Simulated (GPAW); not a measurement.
# LiF (Griceite): changed settings of a GW run in GPAW

A base run on LiF (Griceite), then changed inputs.

Main program and level: GPAW 26.7.0; PBE and many-body steps on it, plane waves.

### 1. The starting structure

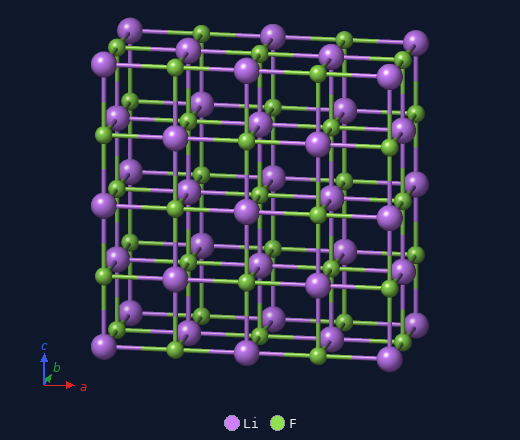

The starting structure, seen slightly off an axis (lithium purple, fluorine green). 2×1×2 cells are drawn. This picture shows the conventional cell, with its axes. Some periodic images of atoms are drawn too.

As a file:

```xyz
2
Lattice="0.0000 2.0140 2.0140 2.0140 0.0000 2.0140 2.0140 2.0140 0.0000" Properties=species:S:1:pos:R:3 pbc="T T T"
Li    0.0000    0.0000    0.0000
F     2.0140    2.0140    2.0140
```

The cell and positions come from the Crystallography Open Database and are kept as given unless a step says otherwise.

### 2. Base

This step: GPAW 26.7.0; G0W0 on PBE, plane waves, PAW.

G0W0 replaces the xc potential by the self-energy, built once from these orbitals. Only a window of levels is corrected, while the sums run over the empty bands that the input names.

run.py

```python
import json
import numpy as np
from gpaw.mpi import world
from gpaw.response.g0w0 import G0W0

gw = G0W0('full.gpw',
    filename='gw',
    kpts=[0],
    bands=(2, 6),
    ecut=105,
    nbands=39,
    integrate_gamma='WS',
    ppa=True)
gw.calculate()
res = {mode: {k: v for k, v in r.items() if k != 'sigma_eskwn'}
       for mode, r in gw.all_results.items()}

if world.rank == 0:
    with open('result.json', 'w') as f:
        json.dump(res, f, default=lambda x: x.tolist())
```

Command:

```console
$ mpirun -n 4 gpaw python run.py
```

Numbers of over 12 decimals in the logs are rounded to 6 here.

Output:

```text
Using integrator: PointIntegrator
FrequencyGridDescriptor(from 0.000+0.000j to 0.000+27.211j eV, 2 points)
Nonperiodic BCs:  [False False False]
Using integrator: PointIntegrator
FrequencyGridDescriptor(from 0.000+0.000j to 0.000+27.211j eV, 2 points)
Nonperiodic BCs:  [False False False]
  ___  _ _ _
 |   || | | |
 | | || | | |
 |__ ||_____|
 |___|

BZ k-points: Symmetries present (total): 48

  [... matrices ...]
512 k-points: 8 x 8 x 8 Monkhorst-Pack grid + [1/16,1/16,1/16]
29 k-points in the irreducible part of the Brillouin zone
       k-points in crystal coordinates                weights
   0:     0.00000000    0.00000000    0.00000000          1/512
   1:     0.12500000    0.12500000    0.00000000          6/512
   2:     0.12500000    0.12500000    0.12500000          8/512
   3:     0.25000000    0.12500000    0.12500000         12/512
   4:     0.25000000    0.25000000    0.00000000          6/512
   5:     0.25000000    0.25000000    0.12500000         24/512
   6:     0.25000000    0.25000000    0.25000000          8/512
   7:     0.37500000    0.25000000   -0.37500000         24/512
   8:     0.37500000    0.25000000    0.12500000         24/512
   9:     0.37500000    0.25000000    0.25000000         24/512
          ...
  28:     0.50000000    0.50000000    0.50000000          4/512

Distributing spins, k-points and bands (1 x 1 x 4) over 4 processes
Number of blocks: 1

Quasi particle states:
k-points (IBZ indices): [0]
Band range: (2, 6)
  [... matrices ...]
Computational parameters:
Plane wave cut-off: 105 eV
Number of bands: 39
Coulomb cutoff: None
Broadening: 0.1 eV

fxc modes: GW
Kernel: RPA
Using Godby-Needs plasmon-pole approximation:
  Fitting energy: i*E0, E0 = 1.000 Hartree
Summing all q:

Calculating screened Coulomb potential
No Coulomb truncation
FrequencyGridDescriptor(from 0.000+0.000j to 0.000+27.211j eV, 2 points)
Removing empty qpoint cache files...

Calculating chi0 body with:
    Ground state adapter containing:
    Number of spins: 1
    Number of kpoints: 512
    Number of irreducible kpoints: 29
    Number of completely occupied states: 4
    Number of partially occupied states: 4
    Occupied states memory: 0.35595703125 M / cpu

    Linear response parametrization:
    q_c: [0.0, 0.0, 0.0]
    Number of frequency points: 2
    Planewave cutoff: 105.0
    Number of bands: 39
    Number of planewaves: 51
    Broadening (eta): 1e-06
    comm.size: 4
    kncomm.size: 4
    blockcomm.size: 1

    Memory estimate of potentially large arrays:
        chi0_wGG: 0.079376 M / cpu
Integrating chi0 body.

Symmetries of q_c:
    Direct symmetries (Uq -> q): 48
    Indirect symmetries (TUq -> q): 0
In total 48 allowed symmetries.

  [... matrices ...]
29 groups of equivalent kpoints. 94.3359375% reduction.

Integral kind: response function
Integrating chi0 head and wings.

Symmetries of q_c:
    Direct symmetries (Uq -> q): 48
    Indirect symmetries (TUq -> q): 0
In total 48 allowed symmetries.

  [... matrices ...]
29 groups of equivalent kpoints. 94.3359375% reduction.

Integral kind: response function wings

Calculating chi0 body with:
    Ground state adapter containing:
    Number of spins: 1
    Number of kpoints: 512
    Number of irreducible kpoints: 29
    Number of completely occupied states: 4
    Number of partially occupied states: 4
    Occupied states memory: 0.35595703125 M / cpu

[... the further q-points ...]

Results:
f:      Occupation numbers
eps:     KS-eigenvalues [eV]
vxc:     KS vxc [eV]
exx:     Exact exchange [eV]
sigma:   Self-energies [eV]
dsigma:  Self-energy derivatives
Z:       Renormalization factors
qp:      QP-energies [eV]

k-point 0 (0): (0.000, 0.000, 0.000)                GW
band       f     eps     vxc     exx   sigma  dsigma       Z      qp
                                                                   GW
   2   1.000  -0.676 -24.228 -31.855   4.690  -0.211   0.825  -3.100
   3   1.000  -0.676 -24.228 -31.855   4.690  -0.211   0.825  -3.100
   4   0.000   8.393 -12.400  -7.510  -2.998  -0.120   0.893  10.083
   5   0.000  23.528  -9.361  -2.968  -3.749  -0.145   0.874  25.838
```

It took 35 s on 4 MPI ranks of AMD EPYC 9R14 (Zen 4), shared host; peak memory 1 GiB; 2.3 min of CPU time.

This step gave:

```yaml
g0w0_gap_on_the_points_computed: 13.18 eV
least_direct_g0w0_gap_on_the_computed_points: 13.18 eV
z_at_the_valence_top: 0.8255
z_at_the_conduction_bottom: 0.8928
starting_gap_on_the_mesh: 9.070 eV
k_of_the_valence_top: 0, 0, 0
k_of_the_conduction_bottom: 0, 0, 0
```

The gap on the mesh goes from 9.07 eV to 13.18 eV, a correction of +4.11 eV.

### 3. Point off the mesh

run.py, as its differences from that of step 2:

```diff
@@ -7,6 +7,6 @@
     filename='gw',
-    kpts=[0],
+    kpts=[[0.137, 0.291, 0]],
     bands=(2, 6),
-    ecut=105,
-    nbands=39,
+    ecut=140,
+    nbands=61,
     integrate_gamma='WS',
```

Command:

```console
$ mpirun -n 4 gpaw python run.py
```

Output:

```text

--- the script ended with ---
ValueError: Could not find k-point: [0.137, 0.291, 0]
```

Run time: 13 s. Hardware: 4 MPI ranks; peak memory 0.56 GiB.

The run stopped with an error after 13 s.

The program's words: ValueError: Could not find k-point: [0.137, 0.291, 0]

The fault put into this input: point off the mesh.

### 4. Side by side

Times are wall times on 4 MPI ranks of AMD EPYC 9R14 (Zen 4), shared host, good to a factor of about two.

```csv
run,mesh,bands,screening cutoff (eV),DFT gap (eV),gap on the mesh (eV),direct (eV),time
base,8×8×8,39,105,9.070,13.184,13.184,35 s
```

### 5. Results

```json
{
  "base": "13.184 eV",
  "known limits": "not at the basis limit"
}
```

Bands and cutoff are finite, so the gap is not at the basis limit. The miss can reach some tenths of an eV and take either sign; the mesh is an error of its own. These stock PAW sets were not made for GW. In the G0W0 run levels were corrected at 1 k point alone, so a gap called «on the mesh» is the least over those, and an edge elsewhere would be missed.

[Paths, hosts, dates, memory and timing lines, banners, echoed tables and standing remarks are left out of the program output.]

[Logs are printed without paths, hosts, clocks, repeated set-up lines and the standing remarks that a program may print on its own settings, such as how far it seeks lower states.]

[Runs of the session that timed out or met a known fault of the program may be left out.]

[Hosts, paths, dates, database ids (printed as entryN), source tags and the programs' standing remarks are cut or masked in the printed files.]
